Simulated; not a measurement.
Geometry relaxation of InSb (part 1 of 2)

System: InSb (F-43m, 2 atoms in the cell).
Method: DFT PBEsol, scalar-relativistic, plane waves, PAW, no spin polarisation.

The structure derives from an entry of the Crystallography Open Database. It belongs to a series of runs on one base structure; here: relaxed at 6 GPa. Figures and captions count atoms from 1; the log counts them from 0 in places.

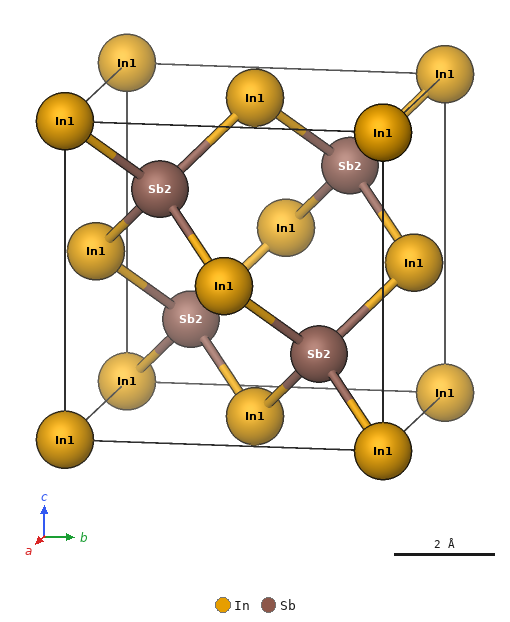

The starting structure (ball-and-stick view of the cell 4 times as large as that of the calculation, set on its symmetry axes, seen slightly off an axis; atoms are numbered from 1 in the order of the input). Near neighbours in the crystal (not all of them lie inside the picture): In has 4 Sb at 2.82 Å; Sb has 4 In at 2.82 Å.

## The input
```yaml
crystal:
  lattice:
    - [0.0, 3.2599290654, 3.2599290654]
    - [3.2599290654, 0.0, 3.2599290654]
    - [3.2599290654, 3.2599290654, 0.0]
  atoms:
    - { symbol: In, position: [0.0, 0.0, 0.0] }
    - { symbol: Sb, position: [0.75, 0.75, 0.75] }
basis:
  ecutwfc: 420
kpoints:
  mp_grid: { grid: [12, 12, 12] }
hamiltonian:
  xc: pbesol
scf:
  occupations: { method: fermi_dirac, width: 0.15 }
output:
  forces: true
  stress: true
  eigenvalues: true
relax:
  adjacent_minimum: "off"
  f_tol: 0.001
  max_steps: 60
  cell: { stress_tol: 0.02, p_target: 6.0 }
```

Run on 1 thread of Intel Xeon @ 2.50GHz (Skylake/Cascade Lake), 64 GiB of memory available, shared host.

Command:
```bash
dft run input.yaml --threads 1 --pin off --max-ram 3072MiB --backend cpu --events-out ev --progress --plain --runs-dir out
```

## What the program printed
```
Engine: dft, x86_64-unknown-linux-gnu
Pseudopotentials: kind: paw
Pseudopotential: In, paw, valence charge 13, recommended cutoff 420 eV (normal), In.paw
Pseudopotential: Sb, paw, valence charge 15, recommended cutoff 420 eV (normal), Sb.paw
Functional definition: PBEsol
  exchange = pbesol_x
  correlation = pbesol_c
Crystal: 2 atoms, lattice volume = 69.287 Å³
Basis set: ecut = 420 eV, 1363 PW (Γ), exchange–correlation on 64×64×64 points (8 copies of the dense FFT grid, shifted against one another)
Bands: 18, of which v1, the nominal top of the filled ones, is band 14 counted from 1 (13 counted from 0)
Symmetry: 24 space group operations
Space group: F-43m (ITA 216), of the structure as read, at distance tolerance 4.1e-5 Å
k-points: 72 of 1728 (time reversal used)
Non-local potential: In, projectors of the file, l = 0: 2, l = 1: 2, l = 2: 2, l = 3: 2
Non-local potential: Sb, projectors of the file, l = 0: 2, l = 1: 2, l = 2: 2, l = 3: 2
PAW form: soft (Blöchl's): semilocal exchange-correlation on the pseudo side does not see the compensation charge
PAW frozen core: In, regenerated for the run's functional, and the local potential with it (the file was generated under x = pbe(κ = 0.804, μ = 0.2195149727645171), c = pbe(β = 0.06672455060314922))
PAW frozen core: Sb, regenerated for the run's functional, and the local potential with it (the file was generated under x = pbe(κ = 0.804, μ = 0.2195149727645171), c = pbe(β = 0.06672455060314922))
PAW one-centre angular grid: In, 590 points (default); XC on 64 Gauss nodes
PAW one-centre angular grid: Sb, 590 points (default); XC on 64 Gauss nodes
Initial density: superposition of atomic densities (neutral atoms: chi_scale 0, normalization atom), corrected by the library's trained network
Initial wavefunctions: pseudopotential atomic-orbital guess
Functional: x = pbesol(κ = 0.804, μ = 0.12345679012345678), c = pbesol(β = 0.046)
SCF iter   1: F=—  HF=-11933.657699 eV  |F-HF|=—  |Δ(HF+E_count)|=         —  Δρ=3.48e-3  dr2=1.35e-2  ethr=1.77e-3  ⟨swp⟩=5.6  Hψ=6548  notcnv=0
preconditioner: auto → none  [insulator: Δε(μ)=0.416 eV  Ē_g=13.865 eV  σ=0.150 eV  W_gap=0.60  n_scr=14 (ndim 8)  ℏωp=18.9 eV  f_vac=0.116  D(μ)=0.07/eV (n_scr^D=0)  ε∞_Penn≈2.9]
SCF iter   2: F=—  HF=-11933.651652 eV  |F-HF|=—  |Δ(HF+E_count)|=   6.05e-3  Δρ=1.32e-3  dr2=9.46e-4  ethr=4.83e-5  ⟨swp⟩=2.1  Hψ=2220  notcnv=0
SCF iter   3: F=—  HF=-11933.651828 eV  |F-HF|=—  |Δ(HF+E_count)|=   1.76e-4  Δρ=4.51e-4  dr2=1.40e-4  ethr=3.38e-6  ⟨swp⟩=2.0  Hψ=1947  notcnv=0
SCF iter   4: F=—  HF=-11933.651862 eV  |F-HF|=—  |Δ(HF+E_count)|=   3.40e-5  Δρ=1.82e-4  dr2=1.69e-5  ethr=5.00e-7  ⟨swp⟩=2.0  Hψ=1948  notcnv=0
SCF iter   5: F=—  HF=-11933.651888 eV  |F-HF|=—  |Δ(HF+E_count)|=   2.66e-5  Δρ=3.20e-5  dr2=4.91e-7  ethr=6.05e-8  ⟨swp⟩=2.9  Hψ=2013  notcnv=0
SCF iter   6: F=-11933.651888 eV  HF=-11933.651888 eV  |F-HF|=1.98e-8  |Δ(HF+E_count)|=   7.20e-8  Δρ=8.13e-6  dr2=3.36e-8  ethr=3.57e-10  ⟨swp⟩=7.0  Hψ=6532  notcnv=0
SCF 1 converged in 6 iterations: F = -11933.651888 eV  dr2 = 3.36e-8
  greatest PAW one-centre occupation: 0.996 electrons in one spin orbital (limit 2), on the Sb atom at site 1 (counted from 0), in its partial waves of l = 2
relax step   1: F+E_penalty+E_count = -11933.65188809 eV  Δ(F+E_penalty+E_count) = +0.000e0 eV  max|allowed force component| = 1.665e-16 eV/Å  Δτ_max = 0.0000 Å  P = +0.009 GPa  Ω = 69.287 Å³  (6 SCF iters, dr2 threshold 1.00e-7 eV, accepted)
Crystal: 2 atoms, lattice volume = 59.640 Å³
Basis set: ecut = 420 eV, 1211 PW (Γ), exchange–correlation on 64×64×64 points (8 copies of the dense FFT grid, shifted against one another)
Initial density: handed on by an earlier stage of this run
Initial wavefunctions: those handed on with the density
iter 1 solved again at ethr=3.89e-5 eV; its pass at ethr=3.10e-3 eV (dr2=1.09e-2 eV) is discarded
SCF iter   1: F=—  HF=-11933.414743 eV  |F-HF|=—  |Δ(HF+E_count)|=         —  Δρ=4.15e-3  dr2=1.11e-2  ethr=3.89e-5  ⟨swp⟩=2.4  Hψ=8799  notcnv=0
preconditioner: auto → none  [insulator: Δε(μ)=0.501 eV  Ē_g=14.524 eV  σ=0.150 eV  W_gap=0.65  n_scr=14 (ndim 8)  ℏωp=20.4 eV  f_vac=0.031  D(μ)=0.03/eV (n_scr^D=0)  ε∞_Penn≈3.0]
SCF iter   2: F=—  HF=-11933.414265 eV  |F-HF|=—  |Δ(HF+E_count)|=   4.79e-4  Δρ=1.96e-3  dr2=2.01e-3  ethr=3.89e-5  ⟨swp⟩=1.0  Hψ=1304  notcnv=0
SCF iter   3: F=—  HF=-11933.414712 eV  |F-HF|=—  |Δ(HF+E_count)|=   4.48e-4  Δρ=4.56e-4  dr2=1.45e-4  ethr=7.17e-6  ⟨swp⟩=2.4  Hψ=1879  notcnv=0
SCF iter   4: F=—  HF=-11933.414685 eV  |F-HF|=—  |Δ(HF+E_count)|=   2.75e-5  Δρ=1.41e-4  dr2=7.03e-6  ethr=5.19e-7  ⟨swp⟩=2.2  Hψ=2086  notcnv=0
SCF iter   5: F=—  HF=-11933.414688 eV  |F-HF|=—  |Δ(HF+E_count)|=   2.89e-6  Δρ=2.03e-5  dr2=2.65e-7  ethr=2.51e-8  ⟨swp⟩=2.0  Hψ=1979  notcnv=0
SCF iter   6: F=-11933.414688 eV  HF=-11933.414688 eV  |F-HF|=1.43e-9  |Δ(HF+E_count)|=   4.54e-8  Δρ=2.69e-6  dr2=4.93e-9  ethr=7.14e-10  ⟨swp⟩=6.5  Hψ=5967  notcnv=0
SCF 2 converged in 6 iterations: F = -11933.414688 eV  dr2 = 4.93e-9
relax step   2: F+E_penalty+E_count = -11933.41468781 eV  Δ(F+E_penalty+E_count) = +2.372e-1 eV  max|allowed force component| = 6.014e-17 eV/Å  Δτ_max = 0.0000 Å  P = +9.175 GPa  Ω = 59.640 Å³  energy of the carried Pulay correction = +1.956e-3 eV  (6 SCF iters, dr2 threshold 2.00e-7 eV, accepted)
Crystal: 2 atoms, lattice volume = 62.662 Å³
Basis set: ecut = 420 eV, 1243 PW (Γ), exchange–correlation on 64×64×64 points (8 copies of the dense FFT grid, shifted against one another)
iter 1 solved again at ethr=5.07e-6 eV; its pass at ethr=3.10e-3 eV (dr2=1.42e-3 eV) is discarded
SCF iter   1: F=—  HF=-11933.550411 eV  |F-HF|=—  |Δ(HF+E_count)|=         —  Δρ=1.41e-3  dr2=1.40e-3  ethr=5.07e-6  ⟨swp⟩=2.0  Hψ=8586  notcnv=0
preconditioner: auto → none  [insulator: Δε(μ)=0.416 eV  Ē_g=14.318 eV  σ=0.150 eV  W_gap=0.55  n_scr=14 (ndim 8)  ℏωp=19.9 eV  f_vac=0.080  D(μ)=0.04/eV (n_scr^D=0)  ε∞_Penn≈2.9]
SCF iter   2: F=—  HF=-11933.550497 eV  |F-HF|=—  |Δ(HF+E_count)|=   8.59e-5  Δρ=6.82e-4  dr2=2.66e-4  ethr=4.99e-6  ⟨swp⟩=2.0  Hψ=1867  notcnv=0
SCF iter   3: F=—  HF=-11933.550595 eV  |F-HF|=—  |Δ(HF+E_count)|=   9.79e-5  Δρ=2.14e-4  dr2=4.34e-5  ethr=9.50e-7  ⟨swp⟩=3.0  Hψ=2434  notcnv=0
SCF iter   4: F=—  HF=-11933.550581 eV  |F-HF|=—  |Δ(HF+E_count)|=   1.34e-5  Δρ=4.25e-5  dr2=6.41e-7  ethr=1.55e-7  ⟨swp⟩=2.0  Hψ=1945  notcnv=0
SCF iter   5: F=-11933.550582 eV  HF=-11933.550582 eV  |F-HF|=4.44e-9  |Δ(HF+E_count)|=   5.89e-7  Δρ=6.64e-6  dr2=1.52e-8  ethr=7.14e-10  ⟨swp⟩=7.0  Hψ=6208  notcnv=0
SCF 3 converged in 5 iterations: F = -11933.550582 eV  dr2 = 1.52e-8
relax step   3: F+E_penalty+E_count = -11933.55058204 eV  Δ(F+E_penalty+E_count) = -1.359e-1 eV  max|allowed force component| = 5.089e-17 eV/Å  Δτ_max = 0.0000 Å  P = +5.463 GPa  Ω = 62.662 Å³  energy of the carried Pulay correction = +1.312e-3 eV  (5 SCF iters, dr2 threshold 2.00e-7 eV, accepted)
Crystal: 2 atoms, lattice volume = 62.206 Å³
iter 1 solved again at ethr=2.33e-7 eV; its pass at ethr=3.10e-3 eV (dr2=6.51e-5 eV) is discarded
SCF iter   1: F=—  HF=-11933.534431 eV  |F-HF|=—  |Δ(HF+E_count)|=         —  Δρ=2.06e-4  dr2=2.91e-5  ethr=2.33e-7  ⟨swp⟩=3.0  Hψ=7925  notcnv=0
preconditioner: auto → none  [insulator: Δε(μ)=0.389 eV  Ē_g=14.341 eV  σ=0.150 eV  W_gap=0.50  n_scr=14 (ndim 8)  ℏωp=20.0 eV  f_vac=0.065  D(μ)=0.04/eV (n_scr^D=0)  ε∞_Penn≈2.9]
SCF iter   2: F=—  HF=-11933.534432 eV  |F-HF|=—  |Δ(HF+E_count)|=   5.52e-7  Δρ=9.78e-5  dr2=5.44e-6  ethr=1.04e-7  ⟨swp⟩=1.5  Hψ=1599  notcnv=0
SCF iter   3: F=—  HF=-11933.534433 eV  |F-HF|=—  |Δ(HF+E_count)|=   1.57e-6  Δρ=2.71e-5  dr2=6.10e-7  ethr=1.94e-8  ⟨swp⟩=3.0  Hψ=2397  notcnv=0
SCF iter   4: F=-11933.534433 eV  HF=-11933.534433 eV  |F-HF|=7.66e-9  |Δ(HF+E_count)|=   1.50e-7  Δρ=7.27e-6  dr2=1.82e-8  ethr=7.14e-10  ⟨swp⟩=6.8  Hψ=6202  notcnv=0
SCF 4 converged in 4 iterations: F = -11933.534433 eV  dr2 = 1.82e-8
relax step   4: F+E_penalty+E_count = -11933.53443329 eV  Δ(F+E_penalty+E_count) = +1.615e-2 eV  max|allowed force component| = 5.089e-17 eV/Å  Δτ_max = 0.0000 Å  P = +5.964 GPa  Ω = 62.206 Å³  energy of the carried Pulay correction = +1.407e-3 eV  (4 SCF iters, dr2 threshold 2.00e-7 eV, accepted)
Crystal: 2 atoms, lattice volume = 62.175 Å³
iter 1 solved again at ethr=1.11e-9 eV; its pass at ethr=3.10e-3 eV (dr2=3.11e-7 eV) is discarded
SCF iter   1: F=—  HF=-11933.533269 eV  |F-HF|=—  |Δ(HF+E_count)|=         —  Δρ=1.76e-5  dr2=1.62e-7  ethr=1.11e-9  ⟨swp⟩=3.0  Hψ=7938  notcnv=0
preconditioner: auto → none  [insulator: Δε(μ)=0.387 eV  Ē_g=14.345 eV  σ=0.150 eV  W_gap=0.50  n_scr=14 (ndim 8)  ℏωp=20.0 eV  f_vac=0.066  D(μ)=0.04/eV (n_scr^D=0)  ε∞_Penn≈2.9]
SCF iter   2: F=—  HF=-11933.533270 eV  |F-HF|=—  |Δ(HF+E_count)|=   4.84e-7  Δρ=9.03e-6  dr2=3.98e-8  ethr=5.78e-10  ⟨swp⟩=1.1  Hψ=1300  notcnv=0
SCF iter   3: F=-11933.533270 eV  HF=-11933.533270 eV  |F-HF|=2.08e-9  |Δ(HF+E_count)|=   2.82e-8  Δρ=1.60e-6  dr2=2.35e-9  ethr=1.17e-11  ⟨swp⟩=3.8  Hψ=5339  notcnv=0
SCF 5 converged in 3 iterations: F = -11933.533270 eV  dr2 = 2.35e-9
relax step   5: F+E_penalty+E_count = -11933.53326980 eV  Δ(F+E_penalty+E_count) = +1.163e-3 eV  max|allowed force component| = 4.510e-17 eV/Å  Δτ_max = 0.0000 Å  P = +5.999 GPa  Ω = 62.175 Å³  energy of the carried Pulay correction = +1.414e-3 eV  (3 SCF iters, dr2 threshold 3.27e-9 eV, accepted)
Basis set: ecut = 420 eV, 1243 PW (Γ), exchange–correlation on 60×60×60 points (8 copies of the dense FFT grid, shifted against one another)
Initial wavefunctions: pseudopotential atomic-orbital guess (no wavefunctions were taken with the density)
iter 1 solved again at ethr=8.55e-7 eV; its pass at ethr=3.10e-3 eV (dr2=2.39e-4 eV) is discarded
SCF iter   1: F=—  HF=-11933.531785 eV  |F-HF|=—  |Δ(HF+E_count)|=         —  Δρ=1.38e-4  dr2=1.86e-6  ethr=8.55e-7  ⟨swp⟩=3.0  Hψ=9966  notcnv=0
preconditioner: auto → Kerker (q_TF=auto, 2.389 Å⁻¹)  [metal: Δε(μ)=0.387 eV  Ē_g=14.345 eV  σ=0.150 eV  W_gap=0.50  n_scr=14 (ndim 8)  ℏωp=20.0 eV  f_vac=0.067  D(μ)=0.04/eV (n_scr^D=0)]
SCF iter   2: F=—  HF=-11933.531789 eV  |F-HF|=—  |Δ(HF+E_count)|=   3.26e-6  Δρ=7.00e-5  dr2=4.86e-7  ethr=6.66e-9  ⟨swp⟩=2.2  Hψ=1953  notcnv=0
preconditioner: auto → none  [insulator: Δε(μ)=0.387 eV  Ē_g=14.344 eV  σ=0.150 eV  W_gap=0.50  n_scr=14 (ndim 8)  ℏωp=20.0 eV  f_vac=0.067  D(μ)=0.04/eV (n_scr^D=0)  ε∞_Penn≈2.9]
SCF iter   3: F=—  HF=-11933.531789 eV  |F-HF|=—  |Δ(HF+E_count)|=   4.48e-7  Δρ=1.23e-5  dr2=5.00e-8  ethr=1.74e-9  ⟨swp⟩=3.0  Hψ=2386  notcnv=0
SCF iter   4: F=—  HF=-11933.531789 eV  |F-HF|=—  |Δ(HF+E_count)|=   6.22e-9  Δρ=2.42e-6  dr2=2.20e-9  ethr=1.79e-10  ⟨swp⟩=2.0  Hψ=1945  notcnv=0
SCF iter   5: F=—  HF=-11933.531789 eV  |F-HF|=—  |Δ(HF+E_count)|=  2.87e-10  Δρ=7.75e-7  dr2=1.23e-10  ethr=7.86e-12  ⟨swp⟩=2.0  Hψ=2306  notcnv=0
SCF iter   6: F=-11933.531789 eV  HF=-11933.531789 eV  |F-HF|=7.28e-12  |Δ(HF+E_count)|=  1.02e-10  Δρ=7.13e-8  dr2=1.53e-12  ethr=1.00e-12  ⟨swp⟩=4.3  Hψ=6725  notcnv=0
SCF 6 converged in 6 iterations: F = -11933.531789 eV  dr2 = 1.53e-12
relax step   6: F+E_penalty+E_count = -11933.53178898 eV  Δ(F+E_penalty+E_count) = +1.481e-3 eV  max|allowed force component| = 6.939e-17 eV/Å  Δτ_max = 0.0000 Å  P = +5.997 GPa  Ω = 62.175 Å³  stress off target by 2.73e-3 GPa  SCF on the basis re-selected at this cell (its energy is not comparable with the rows above)  (6 SCF iters)
```

Time and hardware: the PBEsol cell relaxation behind this (2 atoms in its input) took 76 s on one thread of Intel Xeon Platinum 8259CL (Skylake/Cascade Lake). The machine was shared, so the time is rough. The program was a development build.
